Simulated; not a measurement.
**GaP: how the settings move a relaxation**

How sensitive is a relaxation of GaP to its settings? A reference run comes first, then one run with altered input.

Program: an electronic-structure code. Level of theory: reference: DFT, PBEsol, PAW with the program's default frozen-core files, scalar-relativistic; relaxation of cell and atoms. These are calculated values, not measurements.

## Step 1: The starting structure

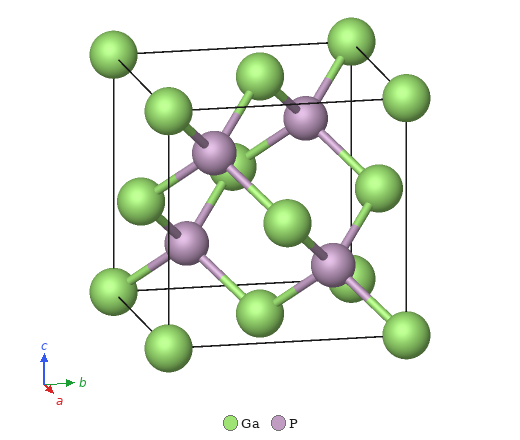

The starting structure, seen slightly off an axis (gallium green, phosphorus pink). Atoms on the faces are drawn again on the opposite ones. The cell drawn here is the conventional one.

Coordinates:

```
CELL_PARAMETERS angstrom
0.00000 2.72525 2.72525
2.72525 0.00000 2.72525
2.72525 2.72525 0.00000
ATOMIC_POSITIONS crystal
Ga 0.00000 0.00000 0.00000
P 0.75000 0.75000 0.75000
```

## Step 2: The reference run

Contents of input.yaml:

```yaml
crystal:
  lattice:
    - [0.0, 2.72525, 2.72525]
    - [2.72525, 0.0, 2.72525]
    - [2.72525, 2.72525, 0.0]
  atoms:
    - { symbol: Ga, position: [0.0, 0.0, 0.0] }
    - { symbol: P, position: [0.75, 0.75, 0.75] }
kpoints:
  mp_grid: { grid: [14, 14, 14] }
scf:
  occupations: { method: fermi_dirac, width: 0.1 }
hamiltonian:
  xc: pbesol
  pseudopotentials: { kind: paw }
relax:
  f_tol: 0.002
  max_steps: 80
  cell: {}
output:
  forces: true
  stress: true
```

Started as:

```bash
dft run input.yaml --threads 1 --pin off --max-ram 2560MiB --backend cpu --events-out ev --progress --plain --runs-dir out
```

From the output:

```text
[...]
Basis set: ecut = 420 eV, 749 PW (Γ), exchange–correlation on 54×54×54 points (8 copies of the dense FFT grid, shifted against one another)
[...]
k-points: 104 of 2744 (time reversal used)
[...]
SCF iter   1: F=—  HF=-4484.062184 eV  |F-HF|=—  |Δ(HF+E_count)|=         —  Δρ=4.54e-3  dr2=1.36e-2  ethr=1.77e-3  ⟨swp⟩=6.2  Hψ=8721  notcnv=0
preconditioner: auto → none  [insulator: Δε(μ)=1.405 eV  Ē_g=15.433 eV  σ=0.100 eV  W_gap=1.00  n_scr=14 (ndim 8)  ℏωp=24.8 eV  f_vac=0.011  D(μ)=0.00/eV (n_scr^D=0)  ε∞_Penn≈3.6]
SCF iter   2: F=—  HF=-4484.057193 eV  |F-HF|=—  |Δ(HF+E_count)|=   4.99e-3  Δρ=1.72e-3  dr2=9.67e-4  ethr=7.56e-5  ⟨swp⟩=2.1  Hψ=2575  notcnv=0
[...]
relax step   1: F+E_penalty+E_count = -4484.05701672 eV  Δ(F+E_penalty+E_count) = +0.000e0 eV  max|allowed force component| = 2.313e-16 eV/Å  Δτ_max = 0.0000 Å  P = -0.551 GPa  Ω = 40.481 Å³  (6 SCF iters, dr2 threshold 1.00e-7 eV, accepted)
[...]
relax step   2: F+E_penalty+E_count = -4484.05748040 eV  Δ(F+E_penalty+E_count) = -4.637e-4 eV  max|allowed force component| = 4.510e-17 eV/Å  Δτ_max = 0.0000 Å  P = -0.167 GPa  Ω = 40.295 Å³  energy of the carried Pulay correction = +4.696e-5 eV  (4 SCF iters
[...]
relax step   3: F+E_penalty+E_count = -4484.05754231 eV  Δ(F+E_penalty+E_count) = -6.192e-5 eV  max|allowed force component| = 6.592e-17 eV/Å  Δτ_max = 0.0000 Å  P = +0.002 GPa  Ω = 40.215 Å³  energy of the carried Pulay correction = +6.731e-5 eV  (4 SCF iters
[...]
SCF iter   4: F=—  HF=-4484.057477 eV  |F-HF|=—  |Δ(HF+E_count)|=  3.39e-10  Δρ=2.99e-7  dr2=4.08e-11  ethr=3.00e-12  ⟨swp⟩=2.0  Hψ=2316  notcnv=0
SCF iter   5: F=-4484.057477 eV  HF=-4484.057477 eV  |F-HF|=9.09e-13  |Δ(HF+E_count)|=  5.46e-12  Δρ=7.16e-8  dr2=1.10e-12  ethr=1.00e-12  ⟨swp⟩=6.1  Hψ=5752  notcnv=0
[...]
relax step   4: F+E_penalty+E_count = -4484.05747681 eV  Δ(F+E_penalty+E_count) = +6.551e-5 eV  max|allowed force component| = 9.714e-17 eV/Å  Δτ_max = 0.0000 Å  P = +0.001 GPa  Ω = 40.215 Å³  stress off target by 6.16e-4 GPa  SCF on the basis re-selected at t
[...]
SCF converged after 5 iterations
Free energy (F): -4484.057477 eV
[...]
E sigma→0 (E₀):  -4484.057466 eV
[...]
Fermi energy:    7.798119 eV
[...]
  P = ⅓ Tr σ = 0.0006 GPa (0.006 kbar)
--- Relaxed structure (3 steps of the walk, 3 accepted, 1 SCFs on fresh bases) ---
[...]
```

It took 6.9 s on 1 thread of AMD EPYC 9R45 (Zen 5), shared host; peak memory 0.44 GiB.

## Step 3: Changed: mp_grid.grid [8, 8, 8], occupations.method cold, occupations.width 0.005, ecutrho_ratio 6

input.yaml: that of step 2 with these lines changed.

```diff
@@ -9,5 +9,5 @@
 kpoints:
-  mp_grid: { grid: [14, 14, 14] }
+  mp_grid: { grid: [8, 8, 8] }
 scf:
-  occupations: { method: fermi_dirac, width: 0.1 }
+  occupations: { method: cold, width: 0.005 }
 hamiltonian:
@@ -22 +22,3 @@
   stress: true
+basis:
+  ecutrho_ratio: 6
```

Started as:

```bash
dft run input.yaml --threads 1 --pin off --max-ram 2560MiB --backend cpu --events-out ev --progress --plain --runs-dir out
```

Standard output:

```text
Engine: dft
Pseudopotentials: kind: paw
Pseudopotential: Ga, paw, valence charge 13, recommended cutoff 420 eV (normal), Ga.paw
Pseudopotential: P, paw, valence charge 5, recommended cutoff 420 eV (normal), P.paw
Functional definition: PBEsol
  exchange = pbesol_x
  correlation = pbesol_c
Crystal: 2 atoms, lattice volume = 40.481 Å³
Basis set: ecut = 420 eV, 749 PW (Γ), exchange–correlation on 64×64×64 points (8 copies of the dense FFT grid, shifted against one another)
Bands: 13, of which v1, the nominal top of the filled ones, is band 9 counted from 1 (8 counted from 0)
Symmetry: 24 space group operations
Space group: F-43m (ITA 216), of the structure as read, at distance tolerance 3.4e-5 Å
k-points: 29 of 512 (time reversal used)
Non-local potential: Ga, projectors of the file, l = 0: 2, l = 1: 2, l = 2: 3, l = 3: 1
Non-local potential: P, projectors of the file, l = 0: 2, l = 1: 2, l = 2: 2
PAW form: soft (Blöchl's): semilocal exchange-correlation on the pseudo side does not see the compensation charge
PAW frozen core: Ga, regenerated for the run's functional, and the local potential with it (the file was generated under x = pbe(κ = 0.804, μ = 0.2195149727645171), c = pbe(β = 0.06672455060314922))
PAW frozen core: P, regenerated for the run's functional, and the local potential with it (the file was generated under x = pbe(κ = 0.804, μ = 0.2195149727645171), c = pbe(β = 0.06672455060314922))
PAW one-centre angular grid: Ga, 590 points (default); XC on 64 Gauss nodes
PAW one-centre angular grid: P, 110 points (default); XC on 64 Gauss nodes
Initial density: superposition of atomic densities (neutral atoms: chi_scale 0, normalization atom), corrected by the library's trained network
Initial wavefunctions: pseudopotential atomic-orbital guess
Functional: x = pbesol(κ = 0.804, μ = 0.12345679012345678), c = pbesol(β = 0.046)
SCF iter   1: F=—  HF=-4484.059347 eV  |F-HF|=—  |Δ(HF+E_count)|=         —  Δρ=4.44e-3  dr2=1.31e-2  ethr=1.77e-3  ⟨swp⟩=6.7  Hψ=2579  notcnv=0
preconditioner: auto → none  [insulator: Δε(μ)=1.452 eV  Ē_g=15.434 eV  σ=0.005 eV  W_gap=1.00  n_scr=14 (ndim 8)  ℏωp=24.8 eV  f_vac=0.011  D(μ)=0.00/eV (n_scr^D=0)  ε∞_Penn≈3.6]
SCF iter   2: F=—  HF=-4484.054480 eV  |F-HF|=—  |Δ(HF+E_count)|=   4.87e-3  S|Δr|=    0.00e0  Δρ=1.70e-3  dr2=9.48e-4  ethr=7.26e-5  ⟨swp⟩=3.0  Hψ=857  notcnv=0
SCF iter   3: F=—  HF=-4484.054320 eV  |F-HF|=—  |Δ(HF+E_count)|=   1.60e-4  S|Δr|=    0.00e0  Δρ=5.07e-4  dr2=1.17e-4  ethr=5.26e-6  ⟨swp⟩=2.8  Hψ=813  notcnv=0
SCF iter   4: F=—  HF=-4484.054294 eV  |F-HF|=—  |Δ(HF+E_count)|=   2.67e-5  S|Δr|=    0.00e0  Δρ=2.51e-4  dr2=1.77e-5  ethr=6.48e-7  ⟨swp⟩=2.1  Hψ=756  notcnv=0
SCF iter   5: F=—  HF=-4484.054305 eV  |F-HF|=—  |Δ(HF+E_count)|=   1.17e-5  S|Δr|=    0.00e0  Δρ=3.82e-5  dr2=3.22e-7  ethr=9.82e-8  ⟨swp⟩=2.0  Hψ=524  notcnv=0
SCF iter   6: F=-4484.054306 eV  HF=-4484.054306 eV  |F-HF|=1.49e-8  |Δ(HF+E_count)|=   3.52e-7  S|Δr|=    0.00e0  Δρ=8.21e-6  dr2=1.56e-8  ethr=5.56e-10  ⟨swp⟩=5.0  Hψ=1345  notcnv=0
SCF 1 converged in 6 iterations: F = -4484.054306 eV  dr2 = 1.56e-8
relax step   1: F+E_penalty+E_count = -4484.05430575 eV  Δ(F+E_penalty+E_count) = +0.000e0 eV  max|allowed force component| = 2.220e-16 eV/Å  Δτ_max = 0.0000 Å  P = -0.556 GPa  Ω = 40.481 Å³  (6 SCF iters, dr2 threshold 1.00e-7 eV, accepted)
Crystal: 2 atoms, lattice volume = 40.293 Å³
Initial density: handed on by an earlier stage of this run
Initial wavefunctions: those handed on with the density
iter 1 solved again at ethr=1.69e-7 eV; its pass at ethr=3.10e-3 eV (dr2=3.04e-5 eV) is discarded
SCF iter   1: F=—  HF=-4484.054785 eV  |F-HF|=—  |Δ(HF+E_count)|=         —  Δρ=2.41e-4  dr2=3.30e-5  ethr=1.69e-7  ⟨swp⟩=2.8  Hψ=2736  notcnv=0
preconditioner: auto → none  [insulator: Δε(μ)=1.507 eV  Ē_g=15.466 eV  σ=0.005 eV  W_gap=1.00  n_scr=14 (ndim 8)  ℏωp=24.8 eV  f_vac=0.004  D(μ)=0.00/eV (n_scr^D=0)  ε∞_Penn≈3.6]
SCF iter   2: F=—  HF=-4484.054777 eV  |F-HF|=—  |Δ(HF+E_count)|=   7.84e-6  S|Δr|=    0.00e0  Δρ=9.25e-5  dr2=3.43e-6  ethr=1.69e-7  ⟨swp⟩=2.0  Hψ=480  notcnv=0
SCF iter   3: F=—  HF=-4484.054777 eV  |F-HF|=—  |Δ(HF+E_count)|=   8.85e-8  S|Δr|=    0.00e0  Δρ=3.63e-5  dr2=4.67e-7  ethr=1.90e-8  ⟨swp⟩=2.6  Hψ=649  notcnv=0
SCF iter   4: F=-4484.054777 eV  HF=-4484.054777 eV  |F-HF|=4.07e-8  |Δ(HF+E_count)|=   1.74e-8  S|Δr|=    0.00e0  Δρ=9.25e-6  dr2=2.28e-8  ethr=1.11e-9  ⟨swp⟩=5.0  Hψ=1342  notcnv=0
SCF 2 converged in 4 iterations: F = -4484.054777 eV  dr2 = 2.28e-8
relax step   2: F+E_penalty+E_count = -4484.05477731 eV  Δ(F+E_penalty+E_count) = -4.716e-4 eV  max|allowed force component| = 4.510e-17 eV/Å  Δτ_max = 0.0000 Å  P = -0.168 GPa  Ω = 40.293 Å³  energy of the carried Pulay correction = +4.736e-5 eV  (4 SCF iters, dr2 threshold 2.00e-7 eV, accepted)
Crystal: 2 atoms, lattice volume = 40.213 Å³
iter 1 solved again at ethr=3.16e-8 eV; its pass at ethr=3.10e-3 eV (dr2=5.69e-6 eV) is discarded
SCF iter   1: F=—  HF=-4484.054841 eV  |F-HF|=—  |Δ(HF+E_count)|=         —  Δρ=1.04e-4  dr2=6.14e-6  ethr=3.16e-8  ⟨swp⟩=2.4  Hψ=2680  notcnv=0
preconditioner: auto → none  [insulator: Δε(μ)=1.501 eV  Ē_g=15.476 eV  σ=0.005 eV  W_gap=1.00  n_scr=14 (ndim 8)  ℏωp=24.8 eV  f_vac=0.004  D(μ)=0.00/eV (n_scr^D=0)  ε∞_Penn≈3.6]
SCF iter   2: F=—  HF=-4484.054840 eV  |F-HF|=—  |Δ(HF+E_count)|=   1.20e-6  S|Δr|=    0.00e0  Δρ=4.25e-5  dr2=6.92e-7  ethr=3.16e-8  ⟨swp⟩=2.0  Hψ=479  notcnv=0
SCF iter   3: F=—  HF=-4484.054840 eV  |F-HF|=—  |Δ(HF+E_count)|=   2.84e-8  S|Δr|=    0.00e0  Δρ=1.44e-5  dr2=8.02e-8  ethr=3.85e-9  ⟨swp⟩=2.4  Hψ=555  notcnv=0
SCF iter   4: F=-4484.054840 eV  HF=-4484.054840 eV  |F-HF|=8.50e-9  |Δ(HF+E_count)|=   5.60e-9  S|Δr|=    0.00e0  Δρ=4.12e-6  dr2=4.61e-9  ethr=3.92e-10  ⟨swp⟩=5.0  Hψ=1340  notcnv=0
SCF 3 converged in 4 iterations: F = -4484.054840 eV  dr2 = 4.61e-9
relax step   3: F+E_penalty+E_count = -4484.05483974 eV  Δ(F+E_penalty+E_count) = -6.242e-5 eV  max|allowed force component| = 7.864e-17 eV/Å  Δτ_max = 0.0000 Å  P = +0.002 GPa  Ω = 40.213 Å³  energy of the carried Pulay correction = +6.778e-5 eV  (4 SCF iters, dr2 threshold 7.05e-8 eV, accepted)
Initial wavefunctions: pseudopotential atomic-orbital guess (no wavefunctions were taken with the density)
iter 1 solved again at ethr=1.30e-6 eV; its pass at ethr=3.10e-3 eV (dr2=2.34e-4 eV) is discarded
SCF iter   1: F=—  HF=-4484.054760 eV  |F-HF|=—  |Δ(HF+E_count)|=         —  Δρ=8.36e-6  dr2=6.27e-9  ethr=1.30e-6  ⟨swp⟩=3.0  Hψ=3560  notcnv=0
eigensolver tolerance schedule: the retry pair's looser diagonalisation over-reported the residual by 37312.27 of it (diagonalisation noise at an unbounded share of the residual, at the tolerance the schedule requests for it); recorded, not acted on — ethr = c·dr2/N_el stays at c = 1.0e-1
preconditioner: auto → none  [insulator: Δε(μ)=1.500 eV  Ē_g=15.476 eV  σ=0.005 eV  W_gap=1.00  n_scr=14 (ndim 8)  ℏωp=24.8 eV  f_vac=0.004  D(μ)=0.00/eV (n_scr^D=0)  ε∞_Penn≈3.6]
SCF iter   2: F=—  HF=-4484.054759 eV  |F-HF|=—  |Δ(HF+E_count)|=   6.08e-7  S|Δr|=    0.00e0  Δρ=7.43e-6  dr2=1.00e-8  ethr=3.48e-11  ⟨swp⟩=3.8  Hψ=932  notcnv=0
SCF iter   3: F=—  HF=-4484.054759 eV  |F-HF|=—  |Δ(HF+E_count)|=   1.28e-9  S|Δr|=    0.00e0  Δρ=2.25e-6  dr2=7.69e-10  ethr=3.48e-11  ⟨swp⟩=2.0  Hψ=638  notcnv=0
SCF iter   4: F=—  HF=-4484.054759 eV  |F-HF|=—  |Δ(HF+E_count)|=  4.78e-10  S|Δr|=    0.00e0  Δρ=3.45e-7  dr2=3.35e-11  ethr=4.27e-12  ⟨swp⟩=2.0  Hψ=638  notcnv=0
SCF iter   5: F=-4484.054759 eV  HF=-4484.054759 eV  |F-HF|=0.00e0  |Δ(HF+E_count)|=  1.82e-12  S|Δr|=    0.00e0  Δρ=7.10e-8  dr2=9.59e-13  ethr=1.00e-12  ⟨swp⟩=6.0  Hψ=1548  notcnv=0
SCF 4 converged in 5 iterations: F = -4484.054759 eV  dr2 = 9.59e-13
relax step   4: F+E_penalty+E_count = -4484.05475895 eV  Δ(F+E_penalty+E_count) = +8.079e-5 eV  max|allowed force component| = 5.089e-17 eV/Å  Δτ_max = 0.0000 Å  P = +0.001 GPa  Ω = 40.213 Å³  stress off target by 1.02e-3 GPa  SCF on the basis re-selected at this cell (its energy is not comparable with the rows above)  (5 SCF iters)
basis re-selected at this cell: Δ(F+E_penalty+E_count) = +8.079e-5 eV, ΔP = -0.001 GPa vs the last step (what re-selecting the basis moved, of the pressure what is left beyond the Pulay correction that the steps carried, after the strain that the cell walked since its last selection, with what the two solves' SCF thresholds leave and, on support functions, any second-order correction that the steps lacked; it is no measure of the basis error at this ecutwfc). This SCF's stress stands 1.02e-3 GPa from its target on what of the cell is left free (relax.cell.stress_tol is 5.00e-2 GPa) and its largest allowed force component is 5.09e-17 eV/Å (relax.f_tol is 2.00e-3 eV/Å): within both
SCF converged after 5 iterations
Stability not checked: this state was not tested for a lower state beside it, because cold or Methfessel-Paxton smearing, or corrected tetrahedra, fill the levels in a way that the test cannot read (fill_not_monotonic; see scf.lower_state_search)
Free energy (F): -4484.054759 eV
Harris-Foulkes:  -4484.054759 eV  (|F-HF|=0.00e0)
Internal energy: -4484.054759 eV  (E = F + TS)
E sigma→0 (E₀):  -4484.054759 eV
Fermi energy:    7.832938 eV
Step filling:    the computed levels leave a gap of 1.5002 eV = 300.0 smearing widths at the electron count; against every level under it full and every level over it empty, smearing changes F+E_penalty+E_count by +0.00e0 meV and its σ→0 estimate by +0.00e0 meV
--- Per-component energies (eV) ---
  E_band       = -59.089696
  E_kinetic    = 186.297814
  E_local      = -2197.304660  (includes V_loc(G=0)·N_el)
  E_nonlocal   = 460.094868
  E_hartree    = 1014.896778
  E_xc         = -129.760898
  E_vxc        = -119.126930  (∫ρ·V_xc dr)
  E_paw        = -2503.634423  (= ΣΔE_a)
  E_vpaw       = -418.844338  (= ΣTr[D̂ρ^β])
  E_aug_tail   = -0.000000  (compensation charges beyond the density's cutoff)
  E_ewald      = -1315.553311
  E_core_change = 0.909074  (= ΣΔE_core)
  E_smearing   = -0.000000  (= −TS)
  E_closure    = 0.000000  (closes the sum)
  Σ components = -4484.054759   (vs F -4484.054759, Δ=0.00e0)
--- Forces (eV/Å), atoms counted from 1 ---
  atom   1  Ga    -0.00000000    -0.00000000     0.00000000
  atom   2  P      0.00000000     0.00000000     0.00000000
  max |Σ_I F_I| component: 6.48e-17 eV/Å
--- Stress (GPa, compression-positive) ---
        0.001021      -0.000000      -0.000000
       -0.000000       0.001021       0.000000
       -0.000000       0.000000       0.001021
  P = ⅓ Tr σ = 0.0010 GPa (0.010 kbar)
--- Relaxed structure (3 steps of the walk, 3 accepted, 1 SCFs on fresh bases) ---
  F+E_penalty+E_count = -4484.05475895 eV   max|allowed force component| = 5.089e-17 eV/Å   (the final SCF, on the basis selected at the relaxed cell)
  cell:  # Å, volume = 40.2129 Å³
    - [-3.7896829494660945e-34, 2.7192251377878525, 2.7192251377878525]
    - [2.7192251377878525, 2.3343173125702918e-33, 2.7192251377878525]
    - [2.7192251377878525, 2.7192251377878525, 5.248233193882457e-33]
  atoms:
    - { symbol: Ga, position: [5.440105758272053e-34, -6.4118161237550174e-34, -9.32694722020391e-34] }
    - { symbol: P, position: [0.7500000000000001, 0.7500000000000001, 0.7500000000000001] }
```

Run time: 2.2 s. Hardware: 1 thread of AMD EPYC 9R45 (Zen 5), shared host; peak memory 0.39 GiB.

Changing the k-point mesh, smearing and numerical grids moves the energy by +1.4 meV/atom (σ→0 values), and the gap on the mesh goes from 1.45 to 1.50 eV. More than one kind of setting changed, and this run alone doesn't tell their shares apart. A gap read on a mesh depends on which points the mesh holds, and a coarse mesh shifts the density too. Cost: 2.2 s against 6.9 s.

## Step 4: All runs together

```tsv
run	ending	energy change	pressure (GPa)	gap (eV)	force (eV/Å)	cycles	time
reference	converged	0	0.0	1.45	0.00	19	6.9 s
1: mp_grid.grid [8, 8, 8], occupations.method cold, occupations.width 0.005, ecutrho_ratio 6	converged	+1.4 meV/atom (σ→0)	0.0	1.50	0.00	19	2.2 s
```

Changing the k-point mesh, smearing and numerical grids moves the energy by +1.4 meV/atom (σ→0 values), and the gap on the mesh goes from 1.45 to 1.50 eV. More than one kind of setting changed, and this run alone doesn't tell their shares apart. A gap read on a mesh depends on which points the mesh holds, and a coarse mesh shifts the density too. Cost: 2.2 s against 6.9 s.
